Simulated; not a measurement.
# Cl_F (+1) in a 54-atom cell of LiF (Fm-3m), part 2 of 2

One charge state (+1) of a substitutional impurity in LiF (Fm-3m), run in a cell of 54 host atoms with 1 F taken out and 1 Cl put in.

Plane-wave PAW DFT, PBEsol; relaxation and single points of a defect supercell at fixed charge in a uniform background.

So far: Starting point; Geometry, PBEsol.

**3. Single point on the relaxed structure**

Level of this step: plane-wave PAW DFT, PBEsol; single point of a charged defect supercell on the structure relaxed with PBEsol; PAW set soft_1.

The relaxed structure is kept and the sampling changed to a 2×2×2 shifted mesh. This run also reports how far each state near the gap is spread, and the spin density at the nuclei.

The sampling is now a 2×2×2 shifted mesh.

File qp1_M1.point/input.yaml:

```yaml
crystal:
  checkpoint: "../qp1_M1.relax_smeared.run"
  host: checkpoint
total_charge: 1
basis:
  ecutwfc: 420
  xc_grid: 2
hamiltonian:
  xc: pbesol
  pseudopotentials: { kind: paw, paw: { folder: soft_1 }, xc_functional: pbe }
kpoints:
  mp_grid: { grid: [2, 2, 2], shift: [0.5, 0.5, 0.5] }
magnetization:
  spin_polarized: true
  initial_magnetization: 1
  spin_locking: { lock_magnetization: hard }
scf:
  occupations: { method: fermi_dirac, width: 0.01 }
  max_iter: 100
output:
  forces: true
  eigenvalues: true
  charged_corrections:
    epsilon: 2.09
    static_epsilon: 9.46
    defect_position: [0.5, 0.5, 0.5]
  eigenstates: { localisation: true }
  populations: true
  efg: {}
checkpoint:
  read: "../qp1_M1.relax_smeared.run"
  write: "../qp1_M1.point.run"
  compress: false
  write_wavefunctions: false
  write_every: 100000
```

On the command line:

```console
> dft run input.yaml --threads 4 --pin off --max-ram 7536MiB --backend cpu --events-out ev --progress --plain --runs-dir out
```

Numbers of over 12 decimals in the logs are rounded to 6 here.

Output:

```text
[...]
crystal.checkpoint: the structure is that of <dir>, a `relax` run, at its step 21: its result, under pbesol at a charge of 1 e; 54 atoms read, 0 with a starting moment; crystal.structure_sha256 for this input is
[...]
Crystal: 54 atoms, lattice volume = 434.138 Å³
Basis set: ecut = 420 eV, 8441 PW (Γ), exchange–correlation on 120×120×120 points (8 copies of the dense FFT grid, shifted against one another)
Bands: 189, of which v1, the nominal top of the filled ones, is band 135 counted from 1 (134 counted from 0)
Symmetry: 1 space group operations
[...]
k-points: 4 of 8 (time reversal used)
[...]
Stability of the state it starts from, as read at its close in the collinear treatment: not read negative (Ritz values of 1 − χ₀K, real part plus size of imaginary part, from 0.98 to 1.1, by its mixing steps under no symmetry); [...]
Starting moments: Σ|m| = 1 μB on 54 of 54 sites; this step starts from the density that it was given
[...]
iter 1 solved again at ethr=2.53e-5 eV; its pass at ethr=3.10e-3 eV (dr2=6.82e-2 eV) is discarded
SCF iter   1: F=—  HF=-27438.606236 eV  |F-HF|=—  |Δ(HF+E_count)|=         —  Δρ=4.32e-3 (↑5.05e-4 ↓4.32e-3)  dr2=6.91e-2  dr2_m=1.83e-2  M=1.000 μB ∫|m|=1.057 μB  β_m=0.30  ethr=2.53e-5  ⟨swp⟩=15.0  Hψ=13738  notcnv=0  defer=9
[...]
spin=Collinear: Kerker preconditioning applied to the charge; magnetization (m = ρ↑ − ρ↓) channel mixes plain (no charge-response kernel on spin).
SCF iter   2: F=—  HF=-27438.601862 eV  |F-HF|=—  |Δ(HF+E_count)|=   4.37e-3  Δρ=2.25e-3 (↑5.16e-4 ↓2.25e-3)  dr2=2.11e-2  dr2_m=5.78e-3  M=1.000 μB ∫|m|=1.056 μB  β_m=0.45  ethr=2.53e-5  ⟨swp⟩=2.4  Hψ=2175  notcnv=0  defer=206
[...]
SCF iter  11: F=-27438.599656 eV  HF=-27438.599656 eV  |F-HF|=4.93e-9  |Δ(HF+E_count)|=   3.39e-9  Δρ=9.87e-7 (↑5.42e-7 ↓9.87e-7)  dr2=6.08e-9  dr2_m=4.32e-10  M=1.000 μB ∫|m|=1.056 μB  ethr=3.00e-12  ⟨swp⟩=2.0  Hψ=2620  notcnv=0
SCF 1 converged in 11 iterations: F = -27438.599656 eV  dr2 = 6.08e-9
[...]
SCF converged after 11 iterations
[...]
Magnetization: 1.0000 μB (135.0000 up, 134.0000 down)
Absolute magnetization: 1.0557 μB (∫|ρ↑−ρ↓|, with the PAW one-centre terms)
[...]
Per-site moments (μB) at R_I (Å): [(1.4153236609126128e-5, 0.806252), (0.00637428, 0.812182), (3.0140138106718857e-5, 0.820118), [... 51 left out ...]
Free energy (F): -27438.599656 eV
[...]
Internal energy: -27438.597441 eV  (E = F + TS)
E sigma→0 (E₀):  -27438.598549 eV
Entropy (-TS):   -0.002215 eV (-0.041 meV/atom)
Fermi energy:    1.805707 (↑ 6.158301, ↓ 1.805707) eV
[...]
--- Forces (eV/Å), atoms counted from 1 ---
  atom   1  Li     0.00054285     0.00047409    -0.00078856
  atom   2  F     -0.01575517     0.02987791    -0.01143496
  [... 9 atoms left out ...]
  atom  12  F      0.03263242     0.00058416    -0.03335126
  [... 15 atoms left out ...]
  atom  28  Cl    -0.00092777    -0.00138335     0.00617887
  atom  29  Li     0.05975062    -0.02444477     0.02248057
  [... 3 atoms left out ...]
  atom  33  Li    -0.01120759    -0.02640546    -0.02732874
  [... 1 atom left out ...]
  atom  35  Li    -0.04166370     0.01430258    -0.05928450
  [... 8 atoms left out ...]
  atom  44  F     -0.03085042    -0.00012456     0.03431772
  atom  45  Li     0.04084457    -0.01423774     0.05643000
  atom  46  F      0.01041534     0.02278813    -0.00263664
  atom  47  Li     0.01098817     0.02705057     0.02433045
  [... 3 atoms left out ...]
  atom  51  Li    -0.05942030     0.02493640    -0.02617394
  [... 3 atoms left out ...]
  max |Σ_I F_I| component: 1.42e-7 eV/Å
--- PAW observables at the nuclei: V_zz in 10²¹ V/m², potentials from the cell's mean, atoms counted from 1 ---
  [... 22 lines on atoms farther from the defect left out ...]
  atom  12  F  V_zz =    +5.129686   η = 0.2355   by run symmetry: allowed
            electrostatic potential = -734.651250 V   contact ρ = 3116.105549 e/Å³   contact ρ_s (e/Å³): all electrons +0.084451, valence +0.283398
  [... 30 lines on atoms farther from the defect left out ...]
  atom  28  Cl V_zz =   +24.423094   η = 0.2561   by run symmetry: allowed
[...]
atom  29  Li V_zz =    +0.042047   η = 0.6704   by run symmetry: allowed
[...]
atom  33  Li V_zz =    -0.009743   η = 0.7939   by run symmetry: allowed
[...]
atom  35  Li V_zz =    +0.042669   η = 0.6363   by run symmetry: allowed
[...]
atom  44  F  V_zz =    +5.052720   η = 0.2394   by run symmetry: allowed
[...]
atom  45  Li V_zz =    +0.042390   η = 0.5967   by run symmetry: allowed
[...]
atom  46  F  V_zz =    -0.750278   η = 0.3109   by run symmetry: allowed
[...]
atom  47  Li V_zz =    -0.009975   η = 0.6515   by run symmetry: allowed
[...]
atom  51  Li V_zz =    +0.041835   η = 0.6480   by run symmetry: allowed
[...]
--- Charged-cell corrections in eV (Makov–Payne, q = +1.000 e, ε = 2.090 of the electrons, 9.460 with the ions) ---
[...]
E_corr1          = +1.314032  (monopole, q²α_M/2εL)
  F Makov-Payne    = n/a  (the rows are of the electrons' constant alone; dft place-levels tells what screens the charge)
[...]
--- Band table (eV; the first three rows and the last of 8) ---
[...]
[... further k-points left out ...]
--- Löwdin populations: 54 sites ---
  site symbol       q [e]    m [muB]
     0     Li      2.2163    -0.0000
     1      F      7.7114     0.0068
  [... 9 atoms left out ...]
    11      F      7.6403     0.1079
  [... 15 atoms left out ...]
    27     Cl      7.1661     0.5115
    28     Li      2.2322    -0.0011
  [... 3 atoms left out ...]
    32     Li      2.2331    -0.0013
  [... 1 atom left out ...]
    34     Li      2.2321    -0.0011
  [... 8 atoms left out ...]
    43      F      7.6415     0.1062
    44     Li      2.2321    -0.0011
    45      F      7.7002     0.0249
    46     Li      2.2331    -0.0013
  [... 3 atoms left out ...]
    50     Li      2.2322    -0.0011
  [... 3 atoms left out ...]
  spilling = 0.005812 (of n_electrons = 269.000000)
```

It took 76 s on 4 threads of Arm Neoverse V1, shared host; peak memory 2 GiB; 4.8 min of CPU time.

Under PBEsol at a 2×2×2 shifted mesh the largest force component on this structure is 0.06 eV/Å.

States next to the filling edge at the first k-point, on the run's own zero (eigenstates.tsv). The participation number counts the atoms that a state is spread over, of 54; bands count from 0.

```tsv
spin	band	energy (eV)	occupation	participation	largest share on	share
down	128	1.121	1.00	19.5	F2	0.10
down	129	1.139	1.00	15.7	F2	0.12
down	130	1.197	1.00	17.9	F48	0.09
down	131	1.209	1.00	20.0	F48	0.07
down	132	1.635	1.00	4.7	Cl28	0.42
down	133	1.788	0.86	4.9	Cl28	0.40
down	134	1.973	0.00	4.1	Cl28	0.45
down	135	10.746	0.00	52.5	Li13	0.03
down	136	11.580	0.00	45.7	Cl28	0.05
down	137	11.834	0.00	38.7	Cl28	0.07
down	138	11.883	0.00	37.1	Cl28	0.07
up	129	1.111	1.00	16.9	F2	0.11
up	130	1.171	1.00	18.9	F36	0.08
up	131	1.195	1.00	19.7	F48	0.08
up	132	1.439	1.00	7.8	Cl28	0.30
up	133	1.494	1.00	5.5	Cl28	0.38
up	134	1.579	1.00	5.8	Cl28	0.36
up	135	10.736	0.00	52.5	Li13	0.03
up	136	11.560	0.00	44.6	Cl28	0.05
up	137	11.797	0.00	37.1	Cl28	0.08
up	138	11.832	0.00	33.7	Cl28	0.09
up	139	11.881	0.00	45.7	Li27	0.03
```

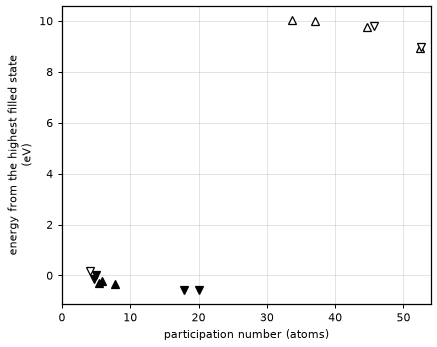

States next to the filling edge at the first k-point: energy against spread. Filled marks are occupied, open marks empty; triangles up and down are the spins.

Löwdin populations of the atoms near the centre, and their excess over far atoms of the same element, which can also hold differences between inequivalent host sites (the log counts sites from 0):

```tsv
atom	distance from the centre (Å)	electrons	excess
Cl28	0.00	7.166	-
Li47	2.23	2.233	0.016
Li33	2.24	2.233	0.016
Li51	2.26	2.232	0.015
Li29	2.26	2.232	0.015
Li35	2.27	2.232	0.015
Li45	2.27	2.232	0.015
F12	2.75	7.640	-0.075
```

The largest moments in the atoms' spheres: Cl28 0.37, F12 0.10, F44 0.10, F40 0.04, F16 0.04, F24 0.03 μB.

Isotropic hyperfine couplings from the contact spin densities (Fermi contact term with core polarisation, no dipolar part), the largest:

```tsv
atom	isotope	distance from the centre (Å)	contact spin density (e/Å³)	A (MHz)
F12	19F	2.75	0.0845	52.7
F44	19F	2.75	0.0826	51.5
Cl28	35Cl	0.00	0.158	10.3
F40	19F	2.85	0.0152	9.5
F16	19F	2.86	0.0151	9.4
F24	19F	2.86	0.0109	6.8
F32	19F	2.86	0.0109	6.8
F46	19F	2.85	0.0101	6.3
F10	19F	2.86	0.0100	6.3
F26	19F	2.86	0.00688	4.3
```

From the caveats of place-levels on the PBEsol run of this state at a 2×2×2 shifted mesh, each cut to its opening words:

- charge +1 (1 μB): it parts from the run at its places by a charge that spreads by about 1.5 Å along one vector (1.2 Å or more is wide), by its potential at epsilon 2.09, taken [...]
- charge +1 (1 μB): its alignment with the host at atomic sites is doubtful: the cell is too small to show whether the defect's potential has decayed: take a larger one

**4. What came out**

```yaml
charge: +1
total_moment: 1.00 μB, locked in the input
energy_gained_in_the_first_finished_relaxation_of_this_state_as_set_up: 2.23 eV, from the randomly displaced start
largest_displacement_from_the_ideal_sites: 0.28 Å
neighbours_of_cl28: Li 2.24, Li 2.24, Li 2.26, Li 2.26, Li 2.27, Li 2.27 Å
correction_by_place_levels_image_charge_and_alignment_pbesol: 0.58 eV
move_of_cl28_off_its_site: 0.00 Å
states_at_the_filling_edge: filled in part
largest_moment_in_an_atom_s_sphere: 0.37 μB on Cl28
```

What this shows: At charge +1 the cell relaxes by 2.23 eV from its start (a figure that depends in part on that start) in its first finished relaxation; after the last one (PBEsol) atoms stand up to 0.28 Å from the ideal sites. place-levels (PBEsol) holds charge +1 at 1 μB, and puts (+1/0) at 0.44 eV above the valence top, with a gap of 9.06 eV. The energy fell by 2.231 eV from the randomly displaced start; against the sites as typed, Li35 ends farthest off, by 0.28 Å, once the mean shift is taken out. Against a neutral run at the same places, place-levels reads the difference in charge as wide (1.51 Å where it is widest against the cell, wide from 1.20 Å); the carrier so read can be that of either run. Under PBEsol at a 2×2×2 shifted mesh, some levels at the filling edge are filled in part, under a smearing of 0.01 eV. Fixed occupations did not converge here, and a width of 0.01 eV did. Limits: the images are only 8.5 Å apart; PBEsol makes the gap too small and tends to spread out bound carriers.

[Logs are printed without paths, hosts, clocks, repeated set-up lines and the standing remarks that a program may print on its own settings, such as how far it seeks lower states.]

[Hosts, paths, dates, database ids (printed as entryN), source tags and the programs' standing remarks are cut or masked in the printed files.]

[A defect's name tells the site on which it was built; relaxed atoms can leave that site.]

[For some hosts the program warned that the k-mesh of the response run may be too coarse for force constants and the static dielectric constant; such warnings are not shown here.]
